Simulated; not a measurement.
HPd₁₂F (slab)

```
Pd F H
1.0
     5.50101    0.00000    0.00000
    -2.75050    4.76401    0.00000
     0.00000    0.00000   23.42165
Pd F H
12 1 1
Cartesian
  1.3752 0.7940 7.9999
  0.0000 3.1760 7.9999
  4.1257 0.7940 7.9999
  2.7505 3.1760 7.9999
  2.7505 1.5880 10.2458
  1.3753 3.9700 10.2458
  0.0000 1.5880 10.2458
  -1.3752 3.9700 10.2458
  -1.3753 2.3820 12.4915
  0.0000 0.0000 12.4915
  1.3753 2.3820 12.4915
  2.7505 0.0000 12.4915
  0.0000 1.5880 14.1715
  0.0000 1.5880 15.1016
```

Not relaxed (largest force 1.9 eV/Å).

These are results of Kohn-Sham DFT of a periodic cell, PBE, built-in PAW, not measurements.

Core electrons are frozen (PAW), and the valence fields are smoothed inside the atomic spheres.

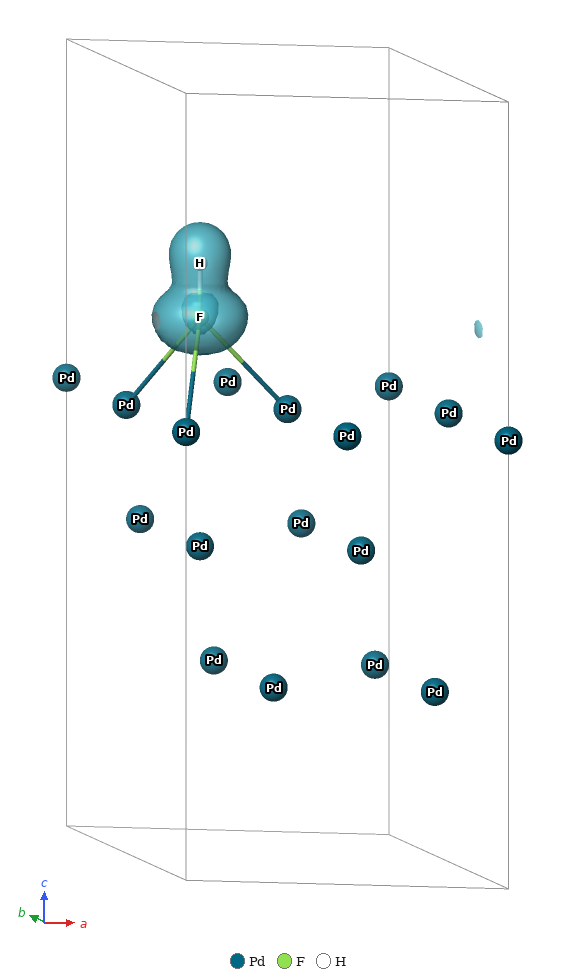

Figure 1. Isosurface of the electron localisation function at 0.7 (cyan), seen slightly off an axis. Only the valence region is drawn (cores and ρ < 0.01 e/Å³ removed). Sticks mark near contacts.

### Describe the localisation domains.

The ELF exceeds this value in one joined region spread over several atoms (F, H), in which their bonds and any lone pairs are merged, counted in one cell of 14 atoms. Counts are for one cell; the picture repeats the cell along the surface. Profiles from the grid: F–H (0.93 Å): the ELF climbs to about 0.95 towards the hydrogen, as it does in any bond to H; a covalent bond by its length. Pd–F (2.31 Å): the ELF is about 0.10 at the midpoint (no shared electron pair shows on this line).

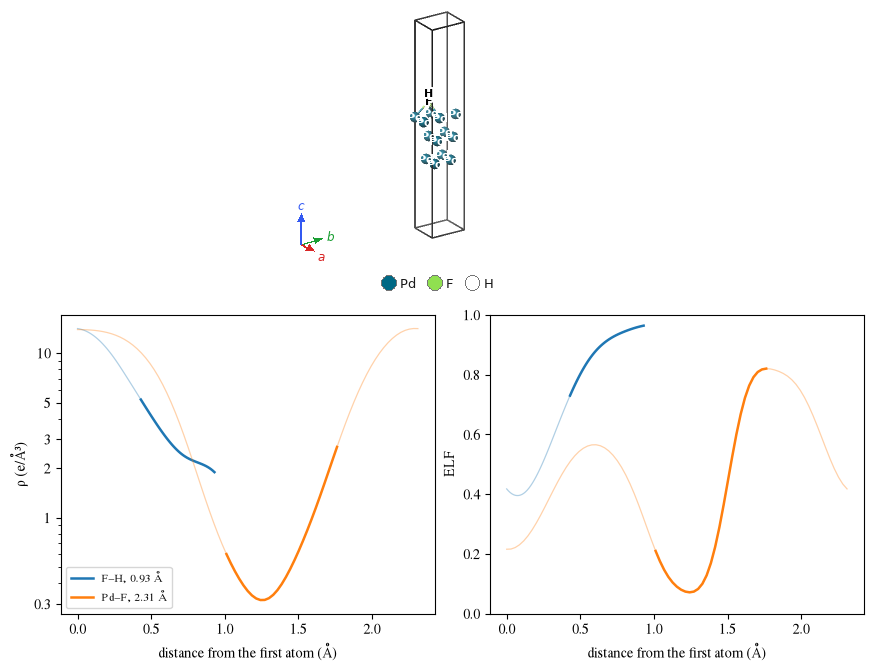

Figure 2. Valence pseudo-density and ELF along straight lines between neighbouring atoms. Thin, pale parts lie inside the atomic spheres. The structure is drawn too.

### Compare the contacts.

F–H (0.93 Å): ρ at the midpoint is about 4.7 e/Å³; the ELF climbs to about 0.95 towards the hydrogen: a covalent bond by its length.
Pd–F (2.31 Å): ρ is about 0.36 e/Å³ halfway; the ELF is about 0.10 at the midpoint; no shared electron pair shows on this line.

### Does the calculation give a band gap?

It is metallic or semimetallic at this level of theory: no gap opens.

Run time: the PBE single point behind this (14 atoms in its input) took 25 s on 4 threads of Arm Neoverse V1, with a peak memory of 1.9 GiB. Launch command: `dft run input.yaml --threads 4 --pin off --max-ram 11264MiB --backend cpu --events-out ev --progress --plain --runs-dir out`. The host was shared, and the program was a development build.
